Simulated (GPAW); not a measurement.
# Momentum dependence of losses in GaAs

GaAs, cubic, space group F4̄3m (No. 216), with a = 5.654 Å. GPAW computed the loss function with LDA in the random-phase approximation, with local fields, on 11 × 11 × 11 k-points and with Lorentzian lines of 0.30 eV full width. Each curve belongs to one momentum that the fast electron hands over, and is widened by a Gaussian of 0.8 eV, much as a spectrometer would do.

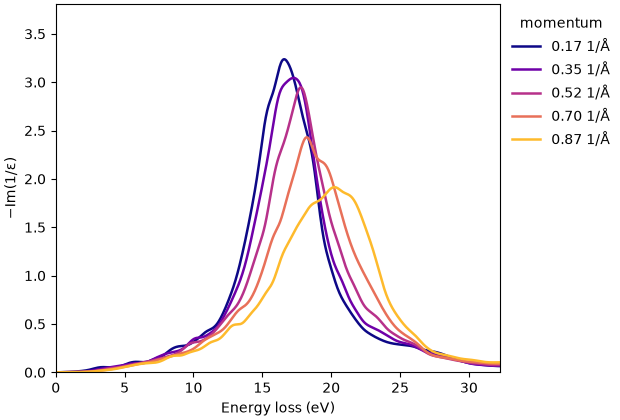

| momentum (1/Å) | highest point (eV) | its height |
| --- | --- | --- |
| 0.17 | 16.6 | 3.24 |
| 0.35 | 17.2 | 3.04 |
| 0.52 | 17.8 | 2.95 |
| 0.70 | 18.2 | 2.43 |
| 0.87 | 20.2 | 1.91 |

The highest point moves up with momentum, from 16.6 to 20.2 eV. Such a step can come from weight that passes from one maximum to another, rather than from one excitation that shifts. The momentum points along a body diagonal of the cube.

Small ripples in the curves can come from the mesh.

Measured cost of this study's runs, whether or not they are used above (GPAW, LDA, GaAs, 2 atoms, cutoff 500 eV), all on 1 thread of Arm Neoverse V1, shared host:

| run | k-mesh | local-field cutoff | wall time |
| --- | --- | --- | --- |
| SCF | 7×7×7 | – | 4.4 s |
| states at fixed density | 11×11×11 | – | 81 s |
| loss spectrum | 11×11×11 | 50 eV | 60 s |

Each time is that of one step. Some steps read the files of earlier runs, which need not all be listed here.
